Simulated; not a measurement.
# H6InO3P: one molecule under many settings, part 2 of 2

Gaussian basis; the settings change from run to run.

**8. wPBEh/def2-TZVPP**

Set apart from the defaults: atoms shaken by 0.08 Å.

in.yaml

```yaml
crystal:
  periodic: [false, false, false]
  atoms:
    - {symbol: O, position_ang: [-1.749715, 0.626124, 1.541544]}
    - {symbol: In, position_ang: [-0.116508, -0.413450, 0.809183]}
    - {symbol: O, position_ang: [1.471495, -0.006404, 1.738386]}
    - {symbol: O, position_ang: [-0.500618, -2.376977, 0.056127]}
    - {symbol: P, position_ang: [0.257633, 0.917754, -1.672781]}
    - {symbol: H, position_ang: [-1.608368, 1.036679, 2.154544]}
    - {symbol: H, position_ang: [2.237911, -0.747876, 1.525924]}
    - {symbol: H, position_ang: [-1.253127, -2.616803, 0.138664]}
    - {symbol: H, position_ang: [0.498457, 2.295325, -1.555797]}
    - {symbol: H, position_ang: [1.248383, 0.545395, -2.197961]}
    - {symbol: H, position_ang: [-0.880681, 0.932023, -2.388893]}
basis:
  gaussian: {orbitals: def2-TZVPP}
hamiltonian: {xc: {name: wPBEh}}
output: {forces: true}
```

Run with:

```bash
$ dft run in.yaml --threads 4 --pin off --events-out ev --progress --plain --max-ram 11315MiB
```

Standard output:

```text
Functional definition: wPBEh
  name "wPBEh"
  cite "Heyd, Scuseria & Ernzerhof, J. Chem. Phys. 118, 8207 (2003) doi:10.1063/1.1564060"
  cite "Krukau, Vydrov, Izmaylov & Scuseria, J. Chem. Phys. 125, 224106 (2006) doi:10.1063/1.2404663"
  cite "Heyd & Scuseria, J. Chem. Phys. 120, 7274 (2004) doi:10.1063/1.1668634"
  cite "Ernzerhof & Perdew, J. Chem. Phys. 109, 3313 (1998) doi:10.1063/1.476928"
  cite "Perdew, Burke & Ernzerhof, Phys. Rev. Lett. 77, 3865 (1996) doi:10.1103/PhysRevLett.77.3865"
  parent pbe
  parameter a = 0.25
  parameter omega = 0.11/bohr
  exchange = wpbe_x - a*pbe_x_sr(omega) + a*exact_x_sr(omega)
  correlation = pbe_c
1588 factors; their error is unknown
130 factors; integrals over basis functions are off by at most 5.5e-7 eV
mean field evaluation 1: about -20671.3573 eV, gradient 1.1e2 eV
mean field evaluation 2: about -20501.1527 eV, gradient 2.6e2 eV
mean field evaluation 4: about -20690.7556 eV, gradient 2.6e1 eV
mean field evaluation 8: about -20691.9301 eV, gradient 1.8e-1 eV
mean field evaluation 16: about -20691.9891 eV, gradient 3.9e-3 eV
mean field -20691.98905849 eV, -760.4165723655 hartree, gradient 3.7e-5 eV, S^2 0.000000; 0 other end points of the search recorded, 0 dependent functions left out
the calculation of the forces begins
reference -20691.98913696 eV, -760.4165752491 hartree; 33, 33 occupied and 236, 236 virtual orbitals, 1588 factors
Total energy: -20691.98913696 eV, -760.4165752491 hartree
Atom 0 at    -1.749715     0.626124     1.541544 Å, force    -3.728221   -13.628069   -20.067177 eV/Å
Atom 1 at    -0.116508    -0.413450     0.809183 Å, force    -3.690630    -1.431963    -1.452428 eV/Å
Atom 2 at     1.471495    -0.006404     1.738386 Å, force     5.543191    -2.600868     0.234261 eV/Å
Atom 3 at    -0.500618    -2.376977     0.056127 Å, force    15.633949     6.477724    -1.196885 eV/Å
Atom 4 at     0.257633     0.917754    -1.672781 Å, force    -6.172277     2.804420     6.621958 eV/Å
Atom 5 at    -1.608368     1.036679     2.154544 Å, force     4.570567    13.024159    19.481379 eV/Å
Atom 6 at     2.237911    -0.747876     1.525924 Å, force    -3.070892     3.060817     0.987989 eV/Å
Atom 7 at    -1.253127    -2.616803     0.138664 Å, force   -15.169666    -4.665952     1.727274 eV/Å
Atom 8 at     0.498457     2.295325    -1.555797 Å, force     0.042539     0.017095    -0.024685 eV/Å
Atom 9 at     1.248383     0.545395    -2.197961 Å, force     6.856442    -2.807138    -4.798822 eV/Å
Atom 10 at    -0.880681     0.932023    -2.388893 Å, force    -0.815002    -0.250224    -1.512864 eV/Å
Dipole moment:     0.419157     0.503470    -0.916403 e Å
```

Wall time 5.5 s (4 threads of Arm Neoverse V2, shared host); peak memory 0.88 GiB.

Largest force 24.542 eV/Å, dipole 5.41 D.

**9. B97/def2-TZVPP**

Set apart from the defaults: a grid of angular degree 23, high accuracy.

in.yaml

```yaml
crystal:
  periodic: [false, false, false]
  atoms:
    - {symbol: O, position_ang: [-1.743838, 0.499346, 1.439252]}
    - {symbol: In, position_ang: [-0.110609, -0.486014, 0.852794]}
    - {symbol: O, position_ang: [1.653652, 0.021584, 1.635777]}
    - {symbol: O, position_ang: [-0.317747, -2.300714, 0.048633]}
    - {symbol: P, position_ang: [0.216978, 0.868684, -1.541937]}
    - {symbol: H, position_ang: [-1.561357, 1.082819, 2.179383]}
    - {symbol: H, position_ang: [2.252622, -0.727487, 1.677932]}
    - {symbol: H, position_ang: [-1.217824, -2.625228, 0.126375]}
    - {symbol: H, position_ang: [0.503020, 2.248574, -1.512132]}
    - {symbol: H, position_ang: [1.240121, 0.463872, -2.422584]}
    - {symbol: H, position_ang: [-0.849719, 0.897666, -2.462795]}
basis:
  gaussian: {orbitals: def2-TZVPP, final_grid: {core_spheres: 8, valence_spheres: 7, degree: 23}}
hamiltonian: {xc: {name: B97}}
accuracy: high
output: {forces: true}
```

The command is unchanged.

Standard output:

```text
Functional definition: B97
  name "B97"
  cite "Becke, J. Chem. Phys. 107, 8554 (1997) doi:10.1063/1.475007"
  parameter cx = 0.1943
  parameter cx0 = 0.8094
  parameter cx1 = 0.5073
  parameter cx2 = 0.7481
  parameter css0 = 0.1737
  parameter css1 = 2.3487
  parameter css2 = -2.4868
  parameter cos0 = 0.9454
  parameter cos1 = 0.7471
  parameter cos2 = -4.5961
  exchange = spin_sum(e_x_unif_s*poly(b97_u_x, cx0, cx1, cx2)) + cx*exact_x
  correlation = spin_sum(e_c_pw_same_spin*poly(b97_u_same, css0, css1, css2))
      + integral(e_c_pw_opposite_spin*poly(b97_u_opposite, cos0, cos1, cos2))
4903 factors; integrals over basis functions are off by at most 6.7e-8 eV
mean field evaluation 1: about -20684.7699 eV, gradient 1.0e2 eV
mean field evaluation 2: about -20567.6366 eV, gradient 2.4e2 eV
mean field evaluation 4: about -20702.8411 eV, gradient 1.2e1 eV
mean field evaluation 8: about -20703.2243 eV, gradient 6.8e-1 eV
mean field evaluation 16: about -20703.2254 eV, gradient 1.4e-4 eV
mean field -20703.22535811 eV, -760.8294987603 hartree, gradient 3.7e-8 eV, S^2 0.000000; 0 other end points of the search recorded, 0 dependent functions left out
the calculation of the forces begins
reference -20703.22536308 eV, -760.8294989429 hartree; 33, 33 occupied and 236, 236 virtual orbitals, 4903 factors
Total energy: -20703.22536308 eV, -760.8294989429 hartree
Atom 0 at    -1.743838     0.499346     1.439252 Å, force    -0.264517     0.158552     0.099838 eV/Å
Atom 1 at    -0.110609    -0.486014     0.852794 Å, force    -0.005603    -0.034125     0.056943 eV/Å
Atom 2 at     1.653652     0.021584     1.635777 Å, force     0.283816     0.076858     0.129228 eV/Å
Atom 3 at    -0.317747    -2.300714     0.048633 Å, force    -0.032075    -0.293866    -0.124319 eV/Å
Atom 4 at     0.216978     0.868684    -1.541937 Å, force     0.020559     0.103392    -0.179226 eV/Å
Atom 5 at    -1.561357     1.082819     2.179383 Å, force    -0.016510     0.014196     0.016375 eV/Å
Atom 6 at     2.252622    -0.727487     1.677932 Å, force     0.022436    -0.002084     0.010932 eV/Å
Atom 7 at    -1.217824    -2.625228     0.126375 Å, force    -0.012544    -0.024389    -0.005109 eV/Å
Atom 8 at     0.503020     2.248574    -1.512132 Å, force    -0.002119    -0.015871    -0.011873 eV/Å
Atom 9 at     1.240121     0.463872    -2.422584 Å, force    -0.010421     0.010755     0.002456 eV/Å
Atom 10 at    -0.849719     0.897666    -2.462795 Å, force     0.016979     0.006581     0.004754 eV/Å
Dipole moment:     0.079931     0.334789    -0.591804 e Å
```

It took 18 s on 4 threads of Arm Neoverse V2, shared host; peak memory 2.1 GiB.

Largest force 0.324 eV/Å, dipole 3.29 D.

**10. wB97M-V/def2-TZVPD**

Options: a point charge of 0.50 e beside it.

in.yaml: that of step 9 with these lines changed.

```diff
@@ -15,5 +15,3 @@
 basis:
-  gaussian: {orbitals: def2-TZVPP, final_grid: {core_spheres: 8, valence_spheres: 7, degree: 23}}
-hamiltonian: {xc: {name: B97}}
-accuracy: high
-output: {forces: true}
+  gaussian: {orbitals: def2-TZVPD, point_charges: [{charge: 0.50, position_ang: [6.309, -0.700, 0.830]}]}
+hamiltonian: {xc: {name: wB97M-V}}
```

Launched as before.

Standard output:

```text
Functional definition: wB97M-V
  name "wB97M-V"
  cite "Mardirossian & Head-Gordon, J. Chem. Phys. 144, 214110 (2016) doi:10.1063/1.4952647"
  cite "Becke, J. Chem. Phys. 107, 8554 (1997) doi:10.1063/1.475007"
  cite "Vydrov & Van Voorhis, J. Chem. Phys. 133, 244103 (2010) doi:10.1063/1.3521275"
  # Of w^i u^j: cxij and so on, Table III.
  parameter omega = 0.3/bohr
  parameter cx = 0.15
  parameter cx01 = 1.007
  parameter cx10 = 0.259
  parameter css00 = 0.443
  parameter css04 = -1.437
  parameter css10 = -4.535
  parameter css20 = -3.390
  parameter css43 = 4.278
  parameter cos00 = 1.000
  parameter cos10 = 1.358
  parameter cos20 = 2.924
  parameter cos21 = -8.812
  parameter cos60 = -1.390
  parameter cos61 = 9.142
  parameter b = 6.0
  parameter c = 0.01
  gx(w, u) = 1 - cx + cx01*u + cx10*w
  gss(w, u) = css00 + css04*u^4 + css10*w + css20*w^2 + css43*w^4*u^3
  gos(w, u) = cos00 + cos10*w + (cos20 + cos21*u)*w^2 + (cos60 + cos61*u)*w^6
  exchange = spin_sum(e_x_unif_sr(omega)*gx(b97_w, b97_u_x)) + cx*exact_x_sr(omega) + exact_x_lr(omega)
  correlation = spin_sum(e_c_pw_mod_same_spin*gss(b97_w, b97_u_same))
      + integral(e_c_pw_mod_opposite_spin*gos(b97_w_opposite, b97_u_opposite)) + vv10(b, c)
1611 factors; their error is unknown
566 factors; integrals over basis functions are off by at most 1.0e-5 eV
mean field evaluation 1: about -20687.6093 eV, gradient 9.1e1 eV
mean field evaluation 2: about -20676.8359 eV, gradient 1.2e2 eV
mean field evaluation 4: about -20701.8903 eV, gradient 1.4e0 eV
mean field evaluation 8: about -20701.8980 eV, gradient 9.7e-2 eV
mean field evaluation 16: about -20701.9316 eV, gradient 2.1e-4 eV
mean field -20701.93164434 eV, -760.7819556562 hartree, gradient 3.4e-5 eV, S^2 0.000000; 0 other end points of the search recorded, 0 dependent functions left out
reference -20701.93172206 eV, -760.7819585123 hartree; 33, 33 occupied and 240, 240 virtual orbitals, 1611 factors
Total energy: -20701.93172206 eV, -760.7819585123 hartree
```

Run time: 13 s. Hardware: 4 threads of Arm Neoverse V2, shared host; peak memory 0.97 GiB.

**11. All runs side by side**

| level | charge | multiplicity | geometry | functions | energy (eV) | time |
| --- | --- | --- | --- | --- | --- | --- |
| MP2/def2-SVPD | 0 | 1 | relaxed | 173 | -20644.147 | 6 s |
| B2PLYP/def2-TZVPP | 0 | 1 | relaxed, point charge | 269 | -20693.176 | 18 s |
| rPW86-PBE/ANO-RCC-VTZP | 0 | 1 | relaxed | 276 | -175648.594 | 18 s |
| PBE0/def2-mTZVP | 0 | 1 | scaled | 148 | -20694.395 | 1.6 s |
| BLYP/STO-3G | 0 | 1 | relaxed | 57 | -170022.532 | 1.3 s |
| r2SCAN50/def2-SVPD | 1 | 2 | relaxed | 173 | -20679.193 | 62 s |
| wPBEh/def2-TZVPP | 0 | 1 | shaken | 269 | -20691.989 | 5.5 s |
| B97/def2-TZVPP | 0 | 1 | relaxed | 269 | -20703.225 | 18 s |
| wB97M-V/def2-TZVPD | 0 | 1 | relaxed, point charge | 273 | -20701.932 | 13 s |

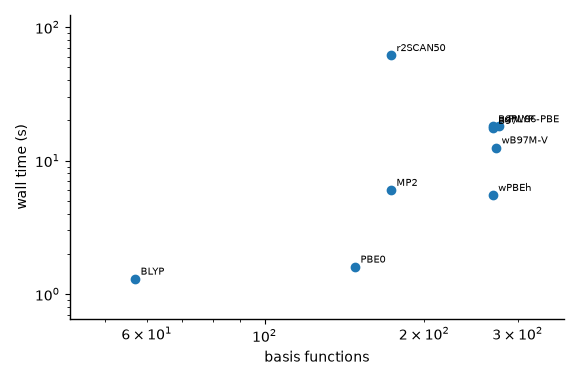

Wall time against the number of basis functions (shared host).

**12. What came out**

This closing draws on all 2 parts.

| quantity | value |
| --- | --- |
| runs | 9 |
| quickest | BLYP/STO-3G, 1.3 s |
| slowest | r2SCAN50/def2-SVPD, 62 s |
| spread of total energies, same state and geometry | 155004.4 eV |
| dipole, same state and geometry | 3.29 to 3.77 D |

What this shows: r2SCAN50/def2-SVPD took 47 times as long as BLYP/STO-3G. The jobs differ in tasks and options as well as level. The totals spread over 155004 eV; they can't be compared across methods or bases. Some of these runs are scalar-relativistic and others not, which shifts the totals of all-electron atoms past neon by several eV an atom and more; core potentials, where a basis has them, take the core out of the total altogether. At the PBE0-D4/def2-TZVP geometry and in the same state, the sound runs without point charges leave forces up to 5.18 eV/Å (BLYP/STO-3G), against 24.5 eV/Å where the atoms were moved. At that geometry and state the dipole changes by 15 % between the lowest and highest value.
